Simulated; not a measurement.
# Ge_B in BP: formation energy and charge states

Ge on a B site (Ge_B) in BP (F4̄3m), in a supercell of 54 atoms. The energies are r²SCAN results of an electronic-structure code. Formation energies are given with chemical potentials of the pure elements. For B that is the B-rich limit. Other conditions shift all charge states alike, by an amount that depends on the compounds of Ge too. The solid line is the lowest formation energy, dotted lines continue each charge state, and the slope is the charge.

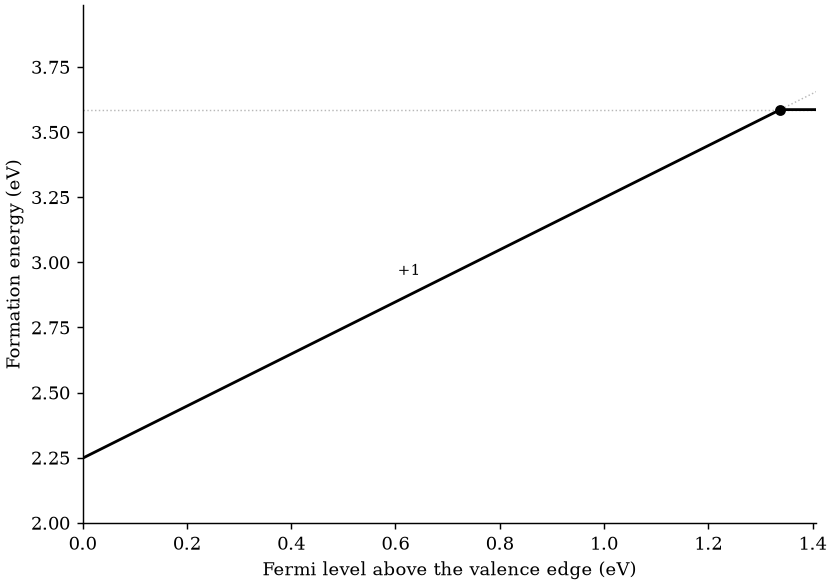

From the valence edge to the conduction edge the lowest charge state goes +1 → 0. The transition level is ε(+1/0) = 1.34 eV, counted from the valence edge. ε(+1/0) lies so close to a band edge that a cell of 54 atoms can't tell it from a shallow level.

| charge state | formation energy at the valence edge (eV) | at the conduction edge (eV) |
| --- | --- | --- |
| +1 | 2.25 | 3.66 |
| 0 | 3.59 | 3.59 |

Charge states from +1 to −1 were run. In charge state −1 carriers would sit in a band of the host, so it is left out. The corrections for finite cell size reach 0.50 eV. The gap is 1.41 eV in r²SCAN, as a rule still less than the measured one. Ge is taken from the pure element. If one of its compounds is more stable under these conditions, the defect costs more, by the same amount in every charge state.

Values given without a source come from calculations.

Measured cost of this study's runs, whether or not they are used above, all on 4 threads of Arm Neoverse V1, shared host:

| run | level | formula | atoms | charge | k-mesh | cutoff | runs | wall time |
| --- | --- | --- | --- | --- | --- | --- | --- | --- |
| relaxation of atoms | r2SCAN | GeB26P27 | 54 | -1 | 2×2×2 | 500 eV | 1 | 2.3 min |
| relaxation of atoms | r2SCAN, spin-polarised | GeB26P27 | 54 | 0 | 2×2×2 | 500 eV | 1 | 5.9 min |
| relaxation of atoms | r2SCAN | GeB26P27 | 54 | +1 | 2×2×2 | 500 eV | 1 | 2.1 min |
| relaxation of atoms | r2SCAN, spin-polarised | GeB26P27 | 54 | -1 | 2×2×2 | 500 eV | 1 | 9.3 min |
| relaxation of atoms | r2SCAN | BP | 2 | 0 | 6×6×6 | 500 eV | 1 | 1.2 s |
| SCF, from a saved state | r2SCAN | GeB26P27 | 54 | -1 | 2×2×2 | 500 eV | 1 | 28 s |
| SCF, from a saved state | r2SCAN, spin-polarised | GeB26P27 | 54 | 0 | 2×2×2 | 500 eV | 3 | 1.8 min each |
| SCF and fields at the nuclei, from a saved state | r2SCAN, spin-polarised | GeB26P27 | 54 | 0 | 2×2×2 | 500 eV | 1 | 55 s |
| SCF, from a saved state | r2SCAN | GeB26P27 | 54 | +1 | 2×2×2 | 500 eV | 1 | 28 s |
| SCF and fields at the nuclei, from a saved state | r2SCAN, spin-polarised | GeB26P27 | 54 | -1 | 2×2×2 | 500 eV | 1 | 55 s |
| SCF and bands | r2SCAN | BP | 2 | 0 | 6×6×6 | 500 eV | 1 | 1.9 s |
| place-levels (post-processing) | r2SCAN | GeB26P27 | 54 | 0 | – | – | 1 | 0.42 s |

Each time is that of one step. Some steps read the files of earlier runs, which need not all be listed here.
